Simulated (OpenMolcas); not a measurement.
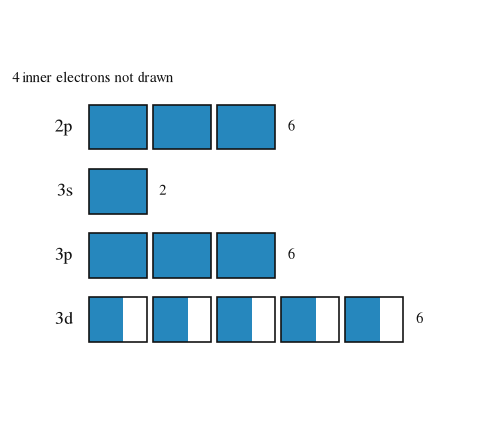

The outer shells of the leading configuration of the lowest level: a box for each of the 2l + 1 orbitals, shaded by the share of the shell that is filled, with the electron count at the right.

## Ni⁴⁺: multiconfigurational calculation (part 1 of 2)

- system: Ni⁴⁺, among 4 point charges of −3 e at 1.64 Å, tetrahedron (Td), whose field is part of the energies.
- method: state-averaged CASSCF, active space 6 electrons in the shell 3d, basis ANO-RCC-VDZP, DKH2 scalar Hamiltonian, spin-orbit coupling by RASSI with atomic mean-field integrals (OpenMolcas)

Input file:
```
&GATEWAY
Coord
1

Ni 0.0 0.0 0.0
Basis=ANO-RCC-VDZP
Group=NoSym
NoMove
AngMom=0.0 0.0 0.0
AMFI
XField
4 Angstrom 0
0.946854 0.946854 0.946854 -3.000000
0.946854 -0.946854 -0.946854 -3.000000
-0.946854 0.946854 -0.946854 -3.000000
-0.946854 -0.946854 0.946854 -3.000000
&SEWARD
&RASSCF
FileOrb=start.orb
Symmetry=1
Spin=5
nActEl=6 0 0
Inactive=9
Ras2=5
CIRoot=5 5 1
SDav=5
CIMx=300
Iter=120 100
PrWF=0.3
OrbListing=Nothing
MaxOrb=0
>>> COPY $Project.JobIph JOB001
&RASSCF
FileOrb=start.orb
Symmetry=1
Spin=3
nActEl=6 0 0
Inactive=9
Ras2=5
CIRoot=45 45 1
SDav=45
CIMx=300
Iter=120 100
PrWF=0.3
OrbListing=Nothing
MaxOrb=0
>>> COPY $Project.JobIph JOB002
&RASSCF
FileOrb=start.orb
Symmetry=1
Spin=1
nActEl=6 0 0
Inactive=9
Ras2=5
CIRoot=50 50 1
SDav=50
CIMx=300
Iter=120 100
PrWF=0.3
OrbListing=Nothing
MaxOrb=0
>>> COPY $Project.JobIph JOB003
&RASSI
NrOfJobIphs=3 5 45 50
1 2 3 4 5
1 2 3 4 5 6 7 8 9 10 11 12 13 14 15 16 17 18 19 20 21 22 23 24 25 26 27
28 29 30 31 32 33 34 35 36 37 38 39 40 41 42 43 44 45
1 2 3 4 5 6 7 8 9 10 11 12 13 14 15 16 17 18 19 20 21 22 23 24 25 26 27
28 29 30 31 32 33 34 35 36 37 38 39 40 41 42 43 44 45 46 47 48 49 50
IphNames
JOB001
JOB002
JOB003
EJob
SpinOrbit
DIPRint=1.0
SOCoupling=1000.0
Subsets=2
Property=9
'ANGMOM' 1 'ANGMOM' 2 'ANGMOM' 3 'MLTPL  1' 1 'MLTPL  1' 2 'MLTPL  1' 3
'AMFI' 1 'AMFI' 2 'AMFI' 3
SOProperty=3
'ANGMOM' 1 'ANGMOM' 2 'ANGMOM' 3
```

The file start.orb holds starting orbitals from an earlier step. A driver script formed the levels outside the program, from RASSI's spin-orbit matrix and the active-space energies, averaged over the components of each term or state.

Command:
```bash
OMP_NUM_THREADS=1 MOLCAS_MEM=1689 MOLCAS_PROJECT=a pymolcas a.inp > a.log  # once for each step of the input, in one work folder
```

The program's output (extracts):
```
--- SEWARD ---
Basis set label: NI.ANO-RCC...5S4P2D1F.

      Electronic valence basis set:
      ------------------
      Associated Effective Charge  28.000000 au
      Associated Actual Charge     28.000000 au
      Nuclear Model: Point charge

      Shell  nPrim  nBasis  Cartesian Spherical Contaminant
         s      21       5        X
         p      15       4        X
         d      10       2                 X
         f       6       1                 X
                  Relativistic Douglas-Kroll-Hess integrals:
                    - DKH order of Hamiltonian: 2
                    - DKH order of Properties : 0
                  Atomic mean-field integrals
--- RASSCF ---
Wave function specifications:
      -----------------------------

      Number of closed shell electrons          18
      Number of electrons in active shells       6
      Max number of holes in RAS1 space          0
      Max nr of electrons in RAS3 space          0
      Number of inactive orbitals                9
      Number of active orbitals                  5
      Number of secondary orbitals              20
      Spin quantum number                      2.0
      State symmetry                             1
Orbital specifications:
      -----------------------

      Symmetry species                           1
                                                 a
      Frozen orbitals                            0
      Inactive orbitals                          9
      Active orbitals                            5
      RAS1 orbitals                              0
      RAS2 orbitals                              5
      RAS3 orbitals                              0
      Secondary orbitals                        20
      Deleted orbitals                           0
      Number of basis functions                 34
      Number of CSFs                             5
      Number of root(s) required                 5
      Iter CI   SX   CI       RASSCF       Energy    max ROT     max BLB   max BLB  Level Ln srch  Step   QN
          iter iter root      energy       change     param      element    value   shift minimum  type update
 Nr of preliminary CI iterations:   1
      Total energies have been shifted. Add                -1000.00 au
        1   1    7    0  -529.63265264    0.00E+00  -2.07E-01*  11  24 1  8.51E-01*  0.00   0.00    SX    NO
        2   1    7    0  -530.45540986   -8.23E-01* -3.77E-02    9  22 1  4.05E-01*  0.36   0.00    SX    NO
        3   1    7    0  -530.49921326   -4.38E-02*  2.54E-02    8  21 1 -7.57E-02*  0.18   0.00    SX    NO
        4   1    7    0  -530.50461683   -5.40E-03* -1.12E-02    9  22 1  5.66E-02*  0.26   0.00    SX    NO
        5   1    7    0  -530.50599640   -1.38E-03*  3.81E-03    8  21 1 -2.51E-02*  0.22   0.68    QN   YES
        6   1    5    0  -530.50641750   -4.21E-04* -6.83E-05   12  25 1  2.30E-04*  0.23   1.01    QN   YES
        7   1    4    0  -530.50641769   -1.81E-07*  2.54E-05   10  22 1 -5.18E-05   0.23   1.24    QN   YES
        8   1    4    0  -530.50641770   -1.00E-08* -2.34E-06    9  10 1  5.26E-06   0.23   1.03    QN   YES
        9   1    3    0  -530.50641770   -6.82E-11   4.98E-07    9  10 1  9.61E-07   0.23   1.21    QN   YES
      Convergence after  9 iterations
       10   1    3    0  -530.50641770   -5.46E-12   4.98E-07   11  20 1  1.02E-07   0.23   1.21    QN   YES
      Natural orbitals and occupation numbers for root  1
      sym 1:   1.000000   2.000000   1.000000   1.000000   1.000000
      Natural orbitals and occupation numbers for root  2
      sym 1:   1.000000   1.000000   2.000000   1.000000   1.000000
      Natural orbitals and occupation numbers for root  3
      sym 1:   1.000000   1.000000   1.000000   2.000000   1.000000
::    RASSCF root number  1 Total energy:  -1530.51485915
::    RASSCF root number  2 Total energy:  -1530.51485915
::    RASSCF root number  3 Total energy:  -1530.50079006
::    RASSCF root number  4 Total energy:  -1530.50079006
::    RASSCF root number  5 Total energy:  -1530.50079006
--- RASSCF ---
Wave function specifications:
      -----------------------------

      Number of closed shell electrons          18
      Number of electrons in active shells       6
      Max number of holes in RAS1 space          0
      Max nr of electrons in RAS3 space          0
      Number of inactive orbitals                9
      Number of active orbitals                  5
      Number of secondary orbitals              20
      Spin quantum number                      1.0
      State symmetry                             1
Orbital specifications:
      -----------------------

      Symmetry species                           1
                                                 a
      Frozen orbitals                            0
      Inactive orbitals                          9
      Active orbitals                            5
      RAS1 orbitals                              0
      RAS2 orbitals                              5
      RAS3 orbitals                              0
      Secondary orbitals                        20
      Deleted orbitals                           0
      Number of basis functions                 34
      Number of CSFs                            45
      Number of root(s) required                45
      Iter CI   SX   CI       RASSCF       Energy    max ROT     max BLB   max BLB  Level Ln srch  Step   QN
          iter iter root      energy       change     param      element    value   shift minimum  type update
 Nr of preliminary CI iterations:   1
      Total energies have been shifted. Add                -1000.00 au
        1   1    6    0  -530.30430129    0.00E+00  -8.62E-03   10  23 1 -2.38E-02*  0.23   0.00    SX    NO
        2   1    6    0  -530.30505055   -7.49E-04*  2.65E-03    9  20 1 -1.85E-02*  0.21   0.00    SX    NO
        3   1    6    0  -530.30515306   -1.03E-04* -1.66E-03    9  20 1  6.20E-03*  0.22   0.00    SX    NO
        4   1    6    0  -530.30517723   -2.42E-05*  7.90E-04    9  20 1 -3.73E-03*  0.21   0.00    SX    NO
        5   1    6    0  -530.30518337   -6.13E-06*  2.73E-04    9  20 1  1.80E-03*  0.22   0.66    QN   YES
        6   1    4    0  -530.30518553   -2.16E-06*  1.96E-06    9  20 1 -8.72E-06   0.22   1.00    QN   YES
        7   1    3    0  -530.30518553   -1.38E-10   4.30E-07    9  20 1 -2.31E-06   0.22   1.18    QN   YES
      Convergence after  7 iterations
        8   1    3    0  -530.30518553   -5.00E-12   4.30E-07    9  24 1  5.96E-08   0.22   1.18    QN   YES
      Natural orbitals and occupation numbers for root  1
      sym 1:   0.494324   1.804064   1.690038   1.012756   0.998818
      Natural orbitals and occupation numbers for root  2
      sym 1:   0.494246   1.803642   1.690550   1.012585   0.998978
      Natural orbitals and occupation numbers for root  3
      sym 1:   1.659985   0.501457   1.827641   1.005371   1.005546
::    RASSCF root number  1 Total energy:  -1530.38615806
::    RASSCF root number  2 Total energy:  -1530.38615806
::    RASSCF root number  3 Total energy:  -1530.38615806
::    RASSCF root number  4 Total energy:  -1530.38096252
::    RASSCF root number  5 Total energy:  -1530.38096252
::    RASSCF root number  6 Total energy:  -1530.37397492
::    RASSCF root number  7 Total energy:  -1530.37397492
::    RASSCF root number  8 Total energy:  -1530.37397492
::    RASSCF root number  9 Total energy:  -1530.37244670
::    RASSCF root number 10 Total energy:  -1530.37244670
::    RASSCF root number 11 Total energy:  -1530.37244670
::    RASSCF root number 12 Total energy:  -1530.36249606
::    RASSCF root number 13 Total energy:  -1530.36249606
::    RASSCF root number 14 Total energy:  -1530.36249606
::    RASSCF root number 15 Total energy:  -1530.36011374
::    RASSCF root number 16 Total energy:  -1530.35517688
::    RASSCF root number 17 Total energy:  -1530.35517688
::    RASSCF root number 18 Total energy:  -1530.35517688
::    RASSCF root number 19 Total energy:  -1530.34805066
::    RASSCF root number 20 Total energy:  -1530.34546911
::    RASSCF root number 21 Total energy:  -1530.34546911
::    RASSCF root number 22 Total energy:  -1530.34546911
::    RASSCF root number 23 Total energy:  -1530.34198946
::    RASSCF root number 24 Total energy:  -1530.34198946
::    RASSCF root number 25 Total energy:  -1530.34141022
::    RASSCF root number 26 Total energy:  -1530.34141022
::    RASSCF root number 27 Total energy:  -1530.34141022
::    RASSCF root number 28 Total energy:  -1530.33307774
::    RASSCF root number 29 Total energy:  -1530.33307774
::    RASSCF root number 30 Total energy:  -1530.33307774
--- RASSCF ---
Wave function specifications:
      -----------------------------

      Number of closed shell electrons          18
      Number of electrons in active shells       6
      Max number of holes in RAS1 space          0
      Max nr of electrons in RAS3 space          0
      Number of inactive orbitals                9
      Number of active orbitals                  5
      Number of secondary orbitals              20
      Spin quantum number                      0.0
      State symmetry                             1
Orbital specifications:
      -----------------------

      Symmetry species                           1
                                                 a
      Frozen orbitals                            0
      Inactive orbitals                          9
      Active orbitals                            5
      RAS1 orbitals                              0
      RAS2 orbitals                              5
      RAS3 orbitals                              0
      Secondary orbitals                        20
      Deleted orbitals                           0
      Number of basis functions                 34
      Number of CSFs                            50
      Number of root(s) required                50
      Iter CI   SX   CI       RASSCF       Energy    max ROT     max BLB   max BLB  Level Ln srch  Step   QN
          iter iter root      energy       change     param      element    value   shift minimum  type update
 Nr of preliminary CI iterations:   1
      Total energies have been shifted. Add                -1000.00 au
        1   1    6    0  -530.20501165    0.00E+00  -3.54E-03   13  26 1 -9.70E-03*  0.21   0.00    SX    NO
        2   1    6    0  -530.20519750   -1.86E-04*  1.14E-03    7  20 1 -7.62E-03*  0.20   0.00    SX    NO
        3   1    6    0  -530.20522406   -2.66E-05*  7.05E-04    7  20 1  2.64E-03*  0.21   0.00    SX    NO
        4   1    6    0  -530.20523051   -6.45E-06*  3.44E-04    7  20 1 -1.59E-03*  0.21   0.00    SX    NO
        5   1    6    0  -530.20523220   -1.69E-06*  1.20E-04    7  20 1  7.82E-04*  0.21   0.66    QN   YES
        6   1    3    0  -530.20523282   -6.19E-07*  7.80E-07    7  20 1 -3.95E-06   0.21   1.00    QN   YES
        7   1    3    0  -530.20523282   -3.23E-11   2.30E-07    7  20 1 -8.99E-07   0.21   1.16    QN   YES
      Convergence after  7 iterations
        8   1    3    0  -530.20523282   -1.14E-12   2.30E-07    7  20 1  3.28E-08   0.21   1.16    QN   YES
      Natural orbitals and occupation numbers for root  1
      sym 1:   0.629938   1.730060   1.640913   1.085298   0.913790
      Natural orbitals and occupation numbers for root  2
      sym 1:   0.667386   1.640913   1.730060   0.838894   1.122746
      Natural orbitals and occupation numbers for root  3
      sym 1:   0.519194   1.745676   1.788944   0.625891   1.320295
::    RASSCF root number  1 Total energy:  -1530.32065137
::    RASSCF root number  2 Total energy:  -1530.32065137
::    RASSCF root number  3 Total energy:  -1530.32009585
::    RASSCF root number  4 Total energy:  -1530.32009585
::    RASSCF root number  5 Total energy:  -1530.32009585
::    RASSCF root number  6 Total energy:  -1530.31488086
::    RASSCF root number  7 Total energy:  -1530.31021719
::    RASSCF root number  8 Total energy:  -1530.31021719
::    RASSCF root number  9 Total energy:  -1530.31021719
::    RASSCF root number 10 Total energy:  -1530.30936974
::    RASSCF root number 11 Total energy:  -1530.30849990
::    RASSCF root number 12 Total energy:  -1530.30849990
::    RASSCF root number 13 Total energy:  -1530.30849990
::    RASSCF root number 14 Total energy:  -1530.30213220
::    RASSCF root number 15 Total energy:  -1530.30213220
::    RASSCF root number 16 Total energy:  -1530.30213220
::    RASSCF root number 17 Total energy:  -1530.29602912
::    RASSCF root number 18 Total energy:  -1530.29602912
::    RASSCF root number 19 Total energy:  -1530.28756945
::    RASSCF root number 20 Total energy:  -1530.28756945
::    RASSCF root number 21 Total energy:  -1530.28756945
::    RASSCF root number 22 Total energy:  -1530.28433893
::    RASSCF root number 23 Total energy:  -1530.25926495
::    RASSCF root number 24 Total energy:  -1530.25594780
::    RASSCF root number 25 Total energy:  -1530.25594780
::    RASSCF root number 26 Total energy:  -1530.24201853
::    RASSCF root number 27 Total energy:  -1530.24201853
::    RASSCF root number 28 Total energy:  -1530.24201853
::    RASSCF root number 29 Total energy:  -1530.20796961
::    RASSCF root number 30 Total energy:  -1530.20796961
```

(Continued in part 2.) Outcome of the run: converged.

Cost: the OpenMolcas run behind this took 20 s (wall time) on one thread of Arm Neoverse V2. The host was shared with other jobs.
